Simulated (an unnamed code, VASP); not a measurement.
# GaP: VASP beside the unnamed code

Wanted: the spread between two codes on one cell, functional and k mesh.

Calculated with the unnamed code; plane waves, with VASP 6.6.1 beside it; G0W0 gap at PBE.

## 1. Set-up

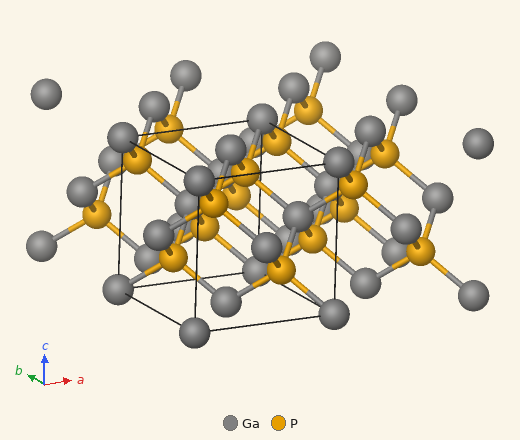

The starting structure, seen slightly off an axis (gallium grey, phosphorus orange). 2×2×1 cells are drawn. This picture shows the conventional cell, with its axes. Bonds to atoms that aren't drawn are left out. Some periodic images of atoms are drawn too.

## 2. VASP: G0W0 gap, PBE

Quasiparticle shifts depend on high empty states and on the cores, so they are the hardest test of two PAW sets.

Lines of VASP's logs that name or quote its potential files are left out.

File INCAR:

```
SYSTEM = GaP
PREC = Accurate
ENCUT = 430
ISMEAR = 0
SIGMA = 0.01
LREAL = .FALSE.
GGA = PE
NBANDS = 160
ALGO = EVGW0
NELMGW = 1
ENCUTGW = 140
NOMEGA = 48
PRECFOCK = Fast
NBANDSGW = 24
LWAVE = .FALSE.
LCHARG = .FALSE.
```

File POSCAR:

```
GaP
1.0
    0.0000000000      2.7252500000      2.7252500000
    2.7252500000      0.0000000000      2.7252500000
    2.7252500000      2.7252500000      0.0000000000
Ga P
1 1
Direct
    0.0000000000      0.0000000000      0.0000000000
    0.2500000000      0.2500000000      0.2500000000
```

File KPOINTS:

```
Automatic mesh
0
Gamma
6 6 6
0 0 0
```

The projector-augmented-wave data sets are Ga_d_GW and P_GW (PBE family, release 64).

The run is started by

```
$ mpirun -np 8 vasp_std
```

Numbers of over 12 decimals in the logs are rounded to 6 here.

The program printed:

```text
[banner, memory and clock lines left out]
running    8 mpi-ranks, on    1 nodes
 distrk:  each k-point on    8 cores,    1 groups
 distr:  one band on    1 cores,    8 groups

 POSCAR found type information on POSCAR GaP
 POSCAR found :  2 types and       2 ions
|                                                                             |
|           W    W    AA    RRRRR   N    N  II  N    N   GGGG   !!!           |
|           W    W   A  A   R    R  NN   N  II  NN   N  G    G  !!!           |
|           W    W  A    A  R    R  N N  N  II  N N  N  G       !!!           |
|           W WW W  AAAAAA  RRRRR   N  N N  II  N  N N  G  GGG   !            |
|           WW  WW  A    A  R   R   N   NN  II  N   NN  G    G                |
|           W    W  A    A  R    R  N    N  II  N    N   GGGG   !!!           |
|                                                                             |
|     For optimal performance we recommend to set                             |
|       NCORE = 2 up to number-of-cores-per-socket                            |
|     NCORE specifies how many cores store one orbital (NPAR=cpu/NCORE).      |
|     This setting can greatly improve the performance of VASP for DFT.       |
|     The default, NCORE=1 might be grossly inefficient on modern             |
|     multi-core architectures or massively parallel machines. Do your        |
|     Unfortunately you need to use the default for GW and RPA                |
|     calculations (for HF NCORE is supported but not extensively tested      |
|     yet).                                                                   |
|                                                                             |

|                                                                             |
|           W    W    AA    RRRRR   N    N  II  N    N   GGGG   !!!           |
|           W    W   A  A   R    R  NN   N  II  NN   N  G    G  !!!           |
|           W    W  A    A  R    R  N N  N  II  N N  N  G       !!!           |
|           W WW W  AAAAAA  RRRRR   N  N N  II  N  N N  G  GGG   !            |
|           WW  WW  A    A  R   R   N   NN  II  N   NN  G    G                |
|           W    W  A    A  R    R  N    N  II  N    N   GGGG   !!!           |
|                                                                             |
|     The default for ENCUTGWSOFT is different in this version of VASP.       |
|     please manually set ENCUTGWSOFT =140 in the INCAR file.                 |
|                                                                             |

 LDA part: xc-table for (Slater+PW92), standard interpolation
 found WAVECAR, reading the header
 POSCAR, INCAR and KPOINTS ok, starting setup
 FFT: planning ... GRIDC
 FFT: planning ... GRID_SOFT
 FFT: planning ... GRID
 reading WAVECAR
 the WAVECAR file was read successfully
 initial charge from wavefunction

 The Fermi energy was updated, please check that it is located mid-gap
 values below the HOMO (VB) or above the LUMO (CB) will cause erroneous energies
 E-fermi :   5.1885

 calculate exact exchange contribution
 the WAVEDER file was read successfully
energies w=
    0.000    0.000    0.571    0.000    1.139    0.000    1.703    0.000
    2.261    0.000    2.810    0.000    3.351    0.000    3.881    0.000
    4.403    0.000    4.914    0.000    5.416    0.000    5.910    0.000
    6.397    0.000    6.878    0.000    7.355    0.000    7.829    0.000
    8.303    0.000    8.777    0.000    9.254    0.000    9.737    0.000
   10.228    0.000   10.728    0.000   11.243    0.000   11.773    0.000
   12.324    0.000   12.900    0.000   13.505    0.000   14.145    0.000
   14.827    0.000   15.559    0.000   16.350    0.000   17.214    0.000
   18.164    0.000   19.218    0.000   20.403    0.000   21.747    0.000
   23.291    0.000   25.091    0.000   27.223    0.000   29.792    0.000
   32.955    0.000   36.951    0.000   42.159    0.000   49.229    0.000
   59.360    0.000   75.055    0.000  102.536    0.000  162.753    0.000
 responsefunction array rank=     176
 LDA part: xc-table for (Slater+PW92), standard interpolation

 allocating   6 responsefunctions rank=   176
 shmem allocating  48 responsefunctions rank=   176
 response function shared by NCSHMEM nodes    1
 Doing            6  frequencies on each core in blocks of           48
NQ=   1    0.0000    0.0000    0.0000,
|.........|.........|.........|.........|.........|.........|.........|.........
 performed        709000 updates of chi_q(r,r)
 total number of BLAS operations        162.22 Gflops
NQ=   2    0.1667    0.0000    0.0000,
|.........|.........|.........|.........|.........|.........|.........|.........
 performed       1941000 updates of chi_q(r,r)
 total number of BLAS operations        392.98 Gflops
NQ=   3    0.3333    0.0000    0.0000,
|.........|.........|.........|.........|.........|.........|.........|.........
 performed       3173000 updates of chi_q(r,r)
 total number of BLAS operations        623.74 Gflops
NQ=   4    0.5000    0.0000    0.0000,
|.........|.........|.........|.........|.........|.........|.........|.........
 performed       4220000 updates of chi_q(r,r)
 total number of BLAS operations        827.75 Gflops
NQ=   5    0.1667    0.1667    0.0000,
|.........|.........|.........|.........|.........|.........|.........|.........
 performed       5452000 updates of chi_q(r,r)
 total number of BLAS operations       1058.50 Gflops
NQ=   6    0.3333    0.1667    0.0000,
|.........|.........|.........|.........|.........|.........|.........|.........
 performed       7344000 updates of chi_q(r,r)
 total number of BLAS operations       1408.33 Gflops
NQ=   7    0.5000    0.1667    0.0000,
|.........|.........|.........|.........|.........|.........|.........|.........
 performed       9236000 updates of chi_q(r,r)
 total number of BLAS operations       1758.16 Gflops
NQ=   8   -0.3333    0.1667    0.0000,
|.........|.........|.........|.........|.........|.........|.........|.........
 performed      11128000 updates of chi_q(r,r)
 total number of BLAS operations       2112.61 Gflops
NQ=   9   -0.1667    0.1667    0.0000,
|.........|.........|.........|.........|.........|.........|.........|.........
 performed      12774000 updates of chi_q(r,r)
 total number of BLAS operations       2425.08 Gflops
NQ=  10    0.3333    0.3333    0.0000,
|.........|.........|.........|.........|.........|.........|.........|.........
 performed      14006000 updates of chi_q(r,r)
 total number of BLAS operations       2655.84 Gflops
NQ=  11    0.5000    0.3333    0.0000,
|.........|.........|.........|.........|.........|.........|.........|.........
 performed      15898000 updates of chi_q(r,r)
 total number of BLAS operations       3005.67 Gflops
NQ=  12   -0.3333    0.3333    0.0000,
|.........|.........|.........|.........|.........|.........|.........|.........
 performed      17544000 updates of chi_q(r,r)
 total number of BLAS operations       3302.11 Gflops
NQ=  13    0.5000    0.5000    0.0000,
|.........|.........|.........|.........|.........|.........|.........|.........
 performed      18484000 updates of chi_q(r,r)
 total number of BLAS operations       3471.38 Gflops
NQ=  14    0.5000    0.3333    0.1667,
|.........|.........|.........|.........|.........|.........|.........|.........
 performed      20607000 updates of chi_q(r,r)
 total number of BLAS operations       3853.54 Gflops
NQ=  15   -0.3333    0.3333    0.1667,
|.........|.........|.........|.........|.........|.........|.........|.........
 performed      22607000 updates of chi_q(r,r)
 total number of BLAS operations       4242.95 Gflops
NQ=  16   -0.3333    0.5000    0.1667,
|.........|.........|.........|.........|.........|.........|.........|.........
 performed      24261000 updates of chi_q(r,r)
 total number of BLAS operations       4540.78 Gflops
 resolving degeneracies of screened two electron integrals

 calculate QP shifts <psi_nk| G(iteration)W_0 |psi_nk>: iteration 1
 entering main loop
```

From OUTCAR (step 2):

```text
ion  position               nearest neighbor table
   1  0.000  0.000  0.000-   2 2.36   2 2.36   2 2.36   2 2.36
   2  0.250  0.250  0.250-   1 2.36   1 2.36   1 2.36   1 2.36

  LATTYP: Found a face centered cubic cell.
 ALAT       =     5.4505000000

 Subroutine GETGRP returns: Found 24 space group operations
 (whereof 24 operations were pure point group operations)

The static configuration has the point symmetry T_d .

 Found     16 irreducible k-points:

   k-points           NKPTS =     16   k-points in BZ     NKDIM =    216   number of bands    NBANDS=    160

   dimension x,y,z NGX =    28 NGY =   28 NGZ =   28
   dimension x,y,z NGXF=    56 NGYF=   56 NGZF=   56

   ENCUT  =  430.0 eV  31.60 Ry    5.62 a.u.   6.52  6.52  6.52*2*pi/ulx,y,z

   NELECT =      18.0000    total number of electrons

  energy-cutoff  :      430.00
  volume of cell :       40.48
      direct lattice vectors                 reciprocal lattice vectors
     0.000000000  2.725250000  2.725250000    -0.183469406  0.183469406  0.183469406
     2.725250000  0.000000000  2.725250000     0.183469406 -0.183469406  0.183469406
     2.725250000  2.725250000  0.000000000     0.183469406  0.183469406 -0.183469406

 k-points in reciprocal lattice and weights: Automatic mesh
   0.00000000  0.00000000  0.00000000       0.005
   0.16666667  0.00000000  0.00000000       0.037
   0.33333333  0.00000000  0.00000000       0.037
   0.50000000  0.00000000  0.00000000       0.019
   0.16666667  0.16666667  0.00000000       0.028
   0.33333333  0.16666667  0.00000000       0.111
   0.50000000  0.16666667  0.00000000       0.111
  -0.33333333  0.16666667  0.00000000       0.111
  -0.16666667  0.16666667  0.00000000       0.056
[...]
-0.33333333  0.33333333  0.16666667       0.111
  -0.33333333  0.50000000  0.16666667       0.056

 E-fermi :   5.1885

 QP shifts <psi_nk| G(iteration)W_0 |psi_nk>: iteration 1
 for sc-GW calculations column KS-energies equals QP-energies in previous step
 and V_xc(KS)=  KS-energies - (<T + V_ion + V_H > + <T+V_H+V_ion>^1  + <V_x>^1)
 k-point   1 :       0.0000    0.0000    0.0000
  band No.  KS-energies  QP-energies   sigma(KS)   V_xc(KS)     V^pw_x(r,r')   Z            occupation Imag(sigma)
    ...
      6      -8.1293      -8.6136     -12.1227     -11.3657     -18.6847       0.6397       2.0000       1.0111
      7       4.3650       3.7973     -13.3572     -12.6105     -14.3547       0.7604       2.0000       0.0421
      8       4.3650       3.7973     -13.3572     -12.6105     -14.3547       0.7604       2.0000       0.0421
      9       4.3650       3.7973     -13.3572     -12.6105     -14.3547       0.7604       2.0000       0.0421
     10       6.1861       6.5280     -11.1847     -11.6286      -7.1651       0.7703       0.0000      -0.0577
     11       8.2449       8.4360     -10.2400     -10.4894      -5.9230       0.7660       0.0000      -0.0699
     12       8.2449       8.4360     -10.2400     -10.4894      -5.9230       0.7660       0.0000      -0.0699
     13       8.2449       8.4360     -10.2400     -10.4894      -5.9230       0.7660       0.0000      -0.0699
    ...

 k-point   2 :       0.1667    0.0000    0.0000
  band No.  KS-energies  QP-energies   sigma(KS)   V_xc(KS)     V^pw_x(r,r')   Z            occupation Imag(sigma)
    ...
      6      -7.7733      -8.2892     -12.3489     -11.5539     -18.8044       0.6490       2.0000       0.9715
      7       1.9759       1.3974     -12.6828     -11.9046     -14.3439       0.7435       2.0000       0.0625
      8       3.9940       3.4108     -13.1386     -12.3719     -14.2198       0.7607       2.0000       0.0433
      9       3.9940       3.4108     -13.1386     -12.3719     -14.2198       0.7607       2.0000       0.0433
     10       6.7746       7.0545     -10.7711     -11.1354      -6.7128       0.7683       0.0000      -0.0609
     11       8.7936       8.9965     -10.4026     -10.6697      -5.9183       0.7597       0.0000      -0.0789
     12       8.7936       8.9965     -10.4026     -10.6697      -5.9183       0.7597       0.0000      -0.0789
     13       9.3895       9.5713     -10.7673     -11.0088      -6.1464       0.7528       0.0000      -0.0918
    ...

 k-point   3 :       0.3333    0.0000    0.0000
  band No.  KS-energies  QP-energies   sigma(KS)   V_xc(KS)     V^pw_x(r,r')   Z            occupation Imag(sigma)
    ...
      6      -6.8267      -7.3870     -12.8232     -11.9842     -18.9774       0.6678       2.0000       0.8657
      7      -0.8448      -1.4689     -12.1575     -11.2800     -15.1885       0.7112       2.0000       0.1785
      8       3.4580       2.8455     -12.9535     -12.1442     -14.2290       0.7568       2.0000       0.0474
      9       3.4580       2.8455     -12.9535     -12.1442     -14.2290       0.7568       2.0000       0.0474
     10       6.2599       6.4987     -10.5476     -10.8563      -6.6479       0.7735       0.0000      -0.0606
     11       9.1700       9.3561     -10.1895     -10.4352      -5.5964       0.7576       0.0000      -0.0898
     12       9.1700       9.3561     -10.1895     -10.4352      -5.5964       0.7576       0.0000      -0.0898
     13      11.9614      12.0617     -10.2837     -10.4200      -4.7456       0.7361       0.0000      -0.2074
    ...

 k-point   4 :       0.5000    0.0000    0.0000
  band No.  KS-energies  QP-energies   sigma(KS)   V_xc(KS)     V^pw_x(r,r')   Z            occupation Imag(sigma)
    ...
      6      -6.0641      -6.6398     -13.3071     -12.4586     -19.2464       0.6785       2.0000       0.7783
      7      -2.2708      -2.8983     -11.6379     -10.7445     -15.2793       0.7024       2.0000       0.2980
      8       3.2464       2.6231     -12.9042     -12.0771     -14.2642       0.7536       2.0000       0.0492
      9       3.2464       2.6231     -12.9042     -12.0771     -14.2642       0.7536       2.0000       0.0492
     10       6.0334       6.2625     -10.5558     -10.8515      -6.7241       0.7744       0.0000      -0.0600
     11       9.0741       9.2412     -10.0098     -10.2292      -5.4677       0.7614       0.0000      -0.0899
     12       9.0741       9.2412     -10.0098     -10.2292      -5.4677       0.7614       0.0000      -0.0899
     13      12.6465      12.5028      -8.5697      -8.3775      -3.0582       0.7475       0.0000      -0.2418
    ...

[... 4 further parts left out ...]
```

[end of part 1 of 2]

[Lines on the potential files, build, host, timing and source positions are cut from VASP's logs without a mark.]

[Logs are printed without paths, hosts, clocks, repeated set-up lines and the standing remarks that a program may print on its own settings, such as how far it seeks lower states.]

[Hosts, paths, dates, database ids (printed as entryN), source tags and the programs' standing remarks are cut or masked in the printed files.]
